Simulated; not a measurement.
# From HSE06 to G0W0: SnSe2 (layers cut from the bulk crystal)

Aim: the quasiparticle gap of SnSe2 (layers cut from the bulk crystal), starting from HSE06.

Calculated with the unnamed code; HSE06, then G0W0 on it, plane waves, PAW.

## 1. Starting point

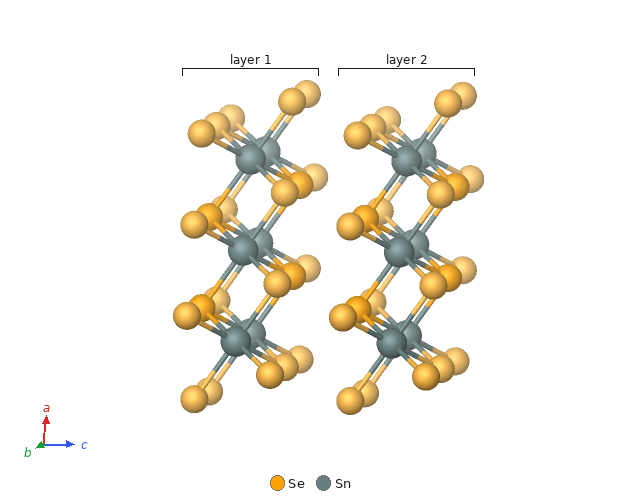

Start, viewed from the side, with the c axis across the page; selenium orange, tin teal. 2×1×1 cells are drawn. Some periodic images of atoms are drawn too.

The cell holds 6 atoms: 4 Se and 2 Sn. Its edges and angles: a = 3.837 Å, b = 3.837 Å, c = 41.600 Å, α = 90.0°, β = 90.0°, γ = 120.0°. It derives from SnSe2. Regions: layer 1, 3 atoms (2 Se and 1 Sn); layer 2, 3 atoms (2 Se and 1 Sn). Vacuum lies along c.

The structure was relaxed with PBE-D3(BJ). The runs that relaxed it are not among those shown. The Coulomb interaction is cut off across the vacuum.

## 2. HSE06 levels on the mesh and at the corners of the zone

HSE06 mixes in a quarter of exact exchange at short range. Exchange couples all pairs of k points, which makes a full band path dear, so levels are read on the mesh and at chosen points.

This step: DFT, HSE06, plane waves, PAW; PAW set soft_1.

Contents of input.yaml:

```yaml
crystal:
  lattice:
    - [3.8365779286, 0.0, 0.0]
    - [-1.9182889643, 3.3225739498, 0.0]
    - [0.0, 0.0, 41.6]
  atoms:
    - { symbol: Se, position: [0.3333333333, 0.6666666667, 0.3897155451] }
    - { symbol: Sn, position: [0.0, 0.0, 0.4280343979] }
    - { symbol: Se, position: [0.6666666667, 0.3333333333, 0.4663695837] }
    - { symbol: Se, position: [0.3333333333, 0.6666666667, 0.5336304163] }
    - { symbol: Sn, position: [0.0, 0.0, 0.5719656021] }
    - { symbol: Se, position: [0.6666666667, 0.3333333333, 0.6102844549] }
  periodic: [true, true, false]
kpoints:
  mp_grid: { grid: [6, 6, 1] }
  band_path:
    path:
      - [0.0, 0.0, 0.0]
      - [0.5, 0.0, 0.0]
      - [0.3333333333, 0.3333333333, 0.0]
      - [0.15, 0.0, 0.0]
    npoints: 1
hamiltonian:
  xc: hse06
  pseudopotentials: { kind: paw, paw: { folder: soft_1 } }
scf:
  occupations: { method: fixed }
  n_extra_bands: 6
output:
  eigenvalues: true
```

Command:

```
$ dft run input.yaml --threads 2 --pin off --max-ram 92160MiB --backend cuda --events-out ev --progress --plain --runs-dir out --devices 1 --max-vram 13GiB
```

Numbers of over 12 decimals in the logs are rounded to 6 here.

The log of the run:

```text
scf.n_extra_bands = 6 over 46 filled bands (N_el = 92.0): the run solves 52 bands
GPUs: using 1 of 1 available (devices: 1).
Engine: dft, x86_64-unknown-linux-gnu
Pseudopotentials: kind: paw
Pseudopotential: Se, paw, valence charge 16, recommended cutoff 420 eV (normal), soft_1/Se.paw
Pseudopotential: Sn, paw, valence charge 14, recommended cutoff 420 eV (normal), soft_1/Sn.paw
Functional definition: HSE06
  parameter a = 0.25
  parameter omega = 0.11/bohr
  exchange = pbe_x - a*pbe_x_sr(omega) + a*exact_x_sr(omega)
  correlation = pbe_c
davidson cushion auto → on  (no smearing: the cushion is to keep the highest requested band from converging to the state above it; pin scf.eigensolver.cushion to override)
device memory: the entry about to start is reckoned to put 3.3 GiB on a device that reports 60.7 GiB free (of which the cap on the GPU budget leaves the run 13.0 GiB)
GPU FFT provider: cuFFT
GPU libraries: cuBLAS 13.8.2, cuFFT 12.4.0, cuSOLVER 12.3.4
Crystal: 6 atoms, lattice volume = 530.288 Å³
Basis set: ecut = 420 eV, 10375 PW (Γ)
Bands: 52, of which v1, the nominal top of the filled ones, is band 46 counted from 1 (45 counted from 0)
Symmetry: 12 space group operations
Space group: P-3m1 (ITA 164), of the structure as read, at distance tolerance 8.1e-5 Å
k-points: 7 of 36
Non-local potential: Se, projectors of the file, l = 0: 2, l = 1: 2, l = 2: 3, l = 3: 1
Non-local potential: Sn, projectors of the file, l = 0: 2, l = 1: 2, l = 2: 2, l = 3: 1
PAW form: soft (Blöchl's): semilocal exchange-correlation on the pseudo side does not see the compensation charge
PAW frozen core: Se, regenerated for the run's functional, and the local potential with it (the file was generated under x = pbe(κ = 0.804, μ = 0.219515), c = pbe(β = 0.066725))
PAW frozen core: Sn, regenerated for the run's functional, and the local potential with it (the file was generated under x = pbe(κ = 0.804, μ = 0.219515), c = pbe(β = 0.066725))
PAW one-centre angular grid: Se, 590 points (default); XC on 64 Gauss nodes
PAW one-centre angular grid: Sn, 590 points (default); XC on 64 Gauss nodes
Initial density: superposition of atomic densities (neutral atoms: chi_scale 0, normalization atom)
Initial wavefunctions: pseudopotential atomic-orbital guess
GPU buffer pool allocated for 209952 grid points (all kernels)
GPU transforms: local potential and band sums: pruned to the plane-wave sphere, on 25×25×288
Functional: x = pbe(κ = 0.804, μ = 0.219515), c = pbe(β = 0.066725), warm-up for x = pbe(κ = 0.804, μ = 0.219515) + 0.25 (exact − pbe) at short range (hse, ω = 0.207870 Å⁻¹), c = pbe(β = 0.066725); HSE06 as pw.x's `hse` composes it (authors' and Libxc's form: `xc: wpbeh`)
iter 1 solved again at ethr=2.43e-3 eV; its pass at ethr=1.00e-1 eV (dr2=2.23e0 eV) is discarded
SCF iter   1: F=—  HF=-33927.387296 eV  |F-HF|=—  |Δ(HF+E_count)|=         —  Δρ=1.60e-2  dr2=2.01e0  ethr=2.43e-3  ⟨swp⟩=6.0  Hψ=2020  notcnv=0
preconditioner: auto → none  [insulator: Δε(μ)=0.966 eV  Ē_g=14.690 eV  n_scr=92 (ndim 8)  ℏωp=11.6 eV  f_vac=0.695]
SCF iter   2: F=—  HF=-33926.991197 eV  |F-HF|=—  |Δ(HF+E_count)|=   3.96e-1  Δρ=7.62e-3  dr2=5.48e-1  ethr=2.19e-3  ⟨swp⟩=4.0  Hψ=970  notcnv=0
SCF iter   3: F=—  HF=-33926.901962 eV  |F-HF|=—  |Δ(HF+E_count)|=   8.92e-2  Δρ=4.16e-3  dr2=1.31e-1  ethr=5.95e-4  ⟨swp⟩=4.0  Hψ=937  notcnv=0
SCF iter   4: F=—  HF=-33926.901335 eV  |F-HF|=—  |Δ(HF+E_count)|=   6.27e-4  Δρ=2.30e-3  dr2=1.38e-1  ethr=1.42e-4  ⟨swp⟩=4.0  Hψ=878  notcnv=0
SCF iter   5: F=—  HF=-33926.895867 eV  |F-HF|=—  |Δ(HF+E_count)|=   5.47e-3  Δρ=1.47e-3  dr2=7.82e-2  ethr=1.42e-4  ⟨swp⟩=4.1  Hψ=873  notcnv=0
SCF iter   6: F=—  HF=-33926.890860 eV  |F-HF|=—  |Δ(HF+E_count)|=   5.01e-3  Δρ=7.94e-4  dr2=2.23e-2  ethr=8.50e-5  ⟨swp⟩=2.0  Hψ=805  notcnv=0
iter 7 solved again at ethr=1.58e-6 eV; its pass at ethr=2.42e-5 eV (dr2=1.45e-3 eV) is discarded
SCF iter   7: F=—  HF=-33926.889206 eV  |F-HF|=—  |Δ(HF+E_count)|=   1.65e-3  Δρ=2.37e-4  dr2=1.40e-3  ethr=1.58e-6  ⟨swp⟩=3.6  Hψ=1680  notcnv=0
SCF iter   8: F=-33926.889086 eV  HF=-33926.889107 eV  |F-HF|=2.09e-5  |Δ(HF+E_count)|=   9.86e-5  Δρ=6.04e-5  dr2=2.56e-5  ethr=1.53e-6  ⟨swp⟩=3.9  Hψ=838  notcnv=0
SCF 1 stopped early in 8 iterations: F = -33926.889086 eV  dr2 = 2.56e-5
  greatest PAW one-centre occupation: 1.000 electrons in one spin orbital (limit 2), on the Se atom at site 3 (counted from 0), in its partial waves of l = 2
device memory: the entry about to start is reckoned to put 4.2 GiB (of the 4.3 GiB reckoned in all, the device holds 0.1 GiB already) on a device that reports 58.9 GiB free (of which the cap on the GPU budget leaves the run 12.9 GiB)
GPU FFT provider: cuFFT
GPU libraries: cuBLAS 13.8.2, cuFFT 12.4.0, cuSOLVER 12.3.4
Initial density: handed on by an earlier stage of this run
Initial wavefunctions: those handed on with the density
GPU buffer pool allocated for 209952 grid points (all kernels)
GPU transforms: local potential and band sums: pruned to the plane-wave sphere, on 25×25×288
Functional: x = pbe(κ = 0.804, μ = 0.219515) + 0.25 (exact − pbe) at short range (hse, ω = 0.207870 Å⁻¹), c = pbe(β = 0.066725); HSE06 as pw.x's `hse` composes it (authors' and Libxc's form: `xc: wpbeh`)
Exchange kernel: α = 0.2500, screened, ω = 0.2079 Å⁻¹, Wigner–Seitz truncation, v(0) = 1046.6563 eV·Å³, q-mesh 6×6×1, nearest image of the exchange supercell L = 23.02 Å, pair-density grid 15×15×180, without the augmentation charges, whose exchange is taken in its separable form by FFT convolution over the k-point mesh (sized by the pseudopotential files, 24×24×288 at the most), smooth part of the exact exchange by density-matrix convolution in up to 9.35 GiB of GPU memory as planned if the GPU has room (build and FFT work areas not counted)
Frozen-core exchange: fock
[...]
preconditioner: auto → none  [insulator: Δε(μ)=1.272 eV  Ē_g=10.093 eV  n_scr=92 (ndim 8)  ℏωp=9.1 eV  f_vac=0.698]
SCF iter   2: F=—  HF=-33941.085518 eV  |F-HF|=—  |Δ(HF+E_count)|=   2.62e-2  Δρ=8.69e-4  dr2=9.77e-3  ethr=2.78e-7  ⟨swp⟩=6.0  Hψ=1567  notcnv=0
SCF iter   3: F=—  HF=-33941.084222 eV  |F-HF|=—  |Δ(HF+E_count)|=   1.30e-3  Δρ=2.25e-4  dr2=2.85e-3  ethr=2.78e-7  ⟨swp⟩=5.0  Hψ=1279  notcnv=0
SCF iter   4: F=—  HF=-33941.109038 eV  |F-HF|=—  |Δ(HF+E_count)|=   2.48e-2  Δρ=3.87e-4  dr2=6.45e-4  ethr=1.74e-7  ⟨swp⟩=5.9  Hψ=1601  notcnv=0
SCF iter   5: F=—  HF=-33941.108796 eV  |F-HF|=—  |Δ(HF+E_count)|=   2.42e-4  Δρ=3.01e-5  dr2=7.13e-5  ethr=1.74e-7  ⟨swp⟩=3.6  Hψ=1169  notcnv=0
SCF iter   6: F=-33941.109245 eV  HF=-33941.109258 eV  |F-HF|=1.34e-5  |Δ(HF+E_count)|=   4.62e-4  Δρ=6.17e-5  dr2=2.24e-5  ethr=1.12e-8  ⟨swp⟩=5.7  Hψ=1427  notcnv=0
SCF 2 stopped early in 6 iterations: F = -33941.109245 eV  dr2 = 2.24e-5
hybrid outer 1: dexx = +2.868e-2 eV, tail = 3.56e-4 eV
GPU FFT provider: cuFFT
GPU libraries: cuBLAS 13.8.2, cuFFT 12.4.0, cuSOLVER 12.3.4
GPU buffer pool allocated for 209952 grid points (all kernels)
GPU transforms: local potential and band sums: pruned to the plane-wave sphere, on 25×25×288
Exchange kernel: α = 0.2500, screened, ω = 0.2079 Å⁻¹, Wigner–Seitz truncation, v(0) = 1046.6563 eV·Å³, q-mesh 6×6×1, nearest image of the exchange supercell L = 23.02 Å, pair-density grid 15×15×180, without the augmentation charges, whose exchange is taken in its separable form by FFT convolution over the k-point mesh (sized by the pseudopotential files, 24×24×288 at the most), smooth part of the exact exchange by density-matrix convolution in up to 9.35 GiB of GPU memory as planned if the GPU has room (build and FFT work areas not counted)
Frozen-core exchange: fock
SCF iter   1: F=—  HF=-33941.109272 eV  |F-HF|=—  |Δ(HF+E_count)|=         —  Δρ=2.93e-5  dr2=4.45e-6  ethr=1.93e-6  ⟨swp⟩=3.0  Hψ=817  notcnv=0
preconditioner: auto → none  [insulator: Δε(μ)=1.289 eV  Ē_g=10.094 eV  n_scr=92 (ndim 8)  ℏωp=9.1 eV  f_vac=0.699]
SCF iter   2: F=—  HF=-33941.109283 eV  |F-HF|=—  |Δ(HF+E_count)|=   1.06e-5  Δρ=2.42e-5  dr2=4.20e-6  ethr=3.97e-9  ⟨swp⟩=5.3  Hψ=1512  notcnv=0  defer=1
iter 3 solved again at ethr=2.03e-10 eV; its pass at ethr=3.97e-9 eV (dr2=1.86e-7 eV) is discarded
SCF iter   3: F=—  HF=-33941.109282 eV  |F-HF|=—  |Δ(HF+E_count)|=   1.18e-6  Δρ=9.02e-6  dr2=2.28e-7  ethr=2.03e-10  ⟨swp⟩=3.0  Hψ=1730  notcnv=0
SCF iter   4: F=-33941.109282 eV  HF=-33941.109282 eV  |F-HF|=1.06e-8  |Δ(HF+E_count)|=   1.30e-9  Δρ=8.80e-7  dr2=5.01e-8  ethr=2.02e-10  ⟨swp⟩=3.0  Hψ=907  notcnv=0
SCF 3 converged in 4 iterations: F = -33941.109282 eV  dr2 = 5.01e-8
hybrid outer 2: dexx = +4.496e-6 eV, tail = 2.43e-7 eV, Δε = 3.58e-3 eV (about 1.83e-4 eV left of the loop's levels)
the search or the solves at the SCF's close seem to have found levels that the self-consistency loop had missed (the run counts 1). By its estimate they hold under 1e-12 electrons; where the run keeps them, the occupations were computed again with them
device memory: the entry about to start is reckoned to put 1.7 GiB on a device that reports 58.3 GiB free (of which the cap on the GPU budget leaves the run 13.0 GiB)
NSCF: frozen V_eff on 4 k-points
hybrid SCF converged: 2 outer / 10 inner (+8 warm-up), last move |dexx| = 4.50e-6 eV, tail = 2.43e-7 eV
Stability not checked: this state was not tested for a lower state beside it, because the functional holds exact exchange (a hybrid, or Hartree-Fock), whose exchange loop this test does not read (fock_operator; see scf.lower_state_search)
Free energy (F): -33941.109282 eV
Frozen-core exchange: fock
Harris-Foulkes:  -33941.109282 eV  (|F-HF|=1.06e-8)
Internal energy: -33941.109282 eV  (E = F + TS)
E sigma→0 (E₀):  -33941.109282 eV
Fermi energy:    -6.472651 eV
--- Per-component energies (eV) ---
  E_band       = -3257.466155
  E_kinetic    = 774.605652
  E_local      = -408846.016492  (includes V_loc(G=0)·N_el)
  E_nonlocal   = -1138.164788
  E_hartree    = 204062.277127
  E_xc         = -475.678301
  E_vxc        = -417.910143  (∫ρ·V_xc dr)
  E_exx        = -345.750256  (= α·E_x^exact, valence–valence)
  E_paw        = -17039.003478  (= ΣΔE_a)
  E_vpaw       = -1063.063115  (= ΣTr[D̂ρ^β])
  E_aug_tail   = -0.000919  (compensation charges beyond the density's cutoff)
  E_ewald      = 189070.388306
  E_core_change = -3.766133  (= ΣΔE_core)
  E_smearing   = -0.000000  (= −TS)
  E_closure    = -0.000000  (closes the sum)
  Σ components = -33941.109282   (vs F -33941.109282, Δ=-7.28e-12)
--- Band table (eV; the first three rows and the last of 7) ---
  k-point 0: bands = [... 42 lower, -6.7112, -6.7112, -6.5802, -6.5802, -4.4888, -3.5838, -2.6494, -2.5456, ... 2 higher]
  k-point 1: bands = [... 42 lower, -7.7383, -6.7933, -6.6878, -6.4727, -3.7338, -3.4047, -1.9130, -1.5241, ... 2 higher]
  k-point 2: bands = [... 42 lower, -7.6374, -7.0458, -6.9630, -6.6527, -4.7386, -4.3284, -1.6064, -1.3738, ... 2 higher]
  k-point 6: bands = [... 42 lower, -7.9382, -7.9382, -7.0804, -7.0804, -4.4466, -3.6225, -0.7913, -0.7913, ... 2 higher]
  the weakly bound empty levels are not read free of the cell's end (exact_exchange)
```

Run time: 49 s. Hardware: 1 × NVIDIA H100 80GB HBM3 (shared by 6 runs) with 2 threads of AMD EPYC 7R13 (Zen 3), shared host; peak memory 1.7 GiB.

Numbers from this step:

* gap: 1.286 eV
* valence top at: k = (0.150, 0.000, 0.000)
* conduction bottom at: M
* least direct gap: 1.590 eV
* cell height: 41.60 Å
* thickness between outer atoms: 9.176 Å
* ionisation potential (top face): 6.469 eV
* electron affinity (top face): 5.183 eV
* exact-exchange fraction: 0.25

The gap is indirect, with the least direct gap 0.30 eV higher.

(Continued in part 2 of 2.)

[Paths, hosts, dates, memory and timing lines, banners, echoed tables and standing remarks are left out of the program output.]

[Logs are printed without paths, hosts, clocks, repeated set-up lines and the standing remarks that a program may print on its own settings, such as how far it seeks lower states.]

[Runs of the session that timed out or met a known fault of the program may be left out.]

[Cells called generated may have been cut or substituted from an entry of the Crystallography Open Database or the Materials Project.]

[Hosts, paths, dates, database ids (printed as entryN), source tags and the programs' standing remarks are cut or masked in the printed files.]
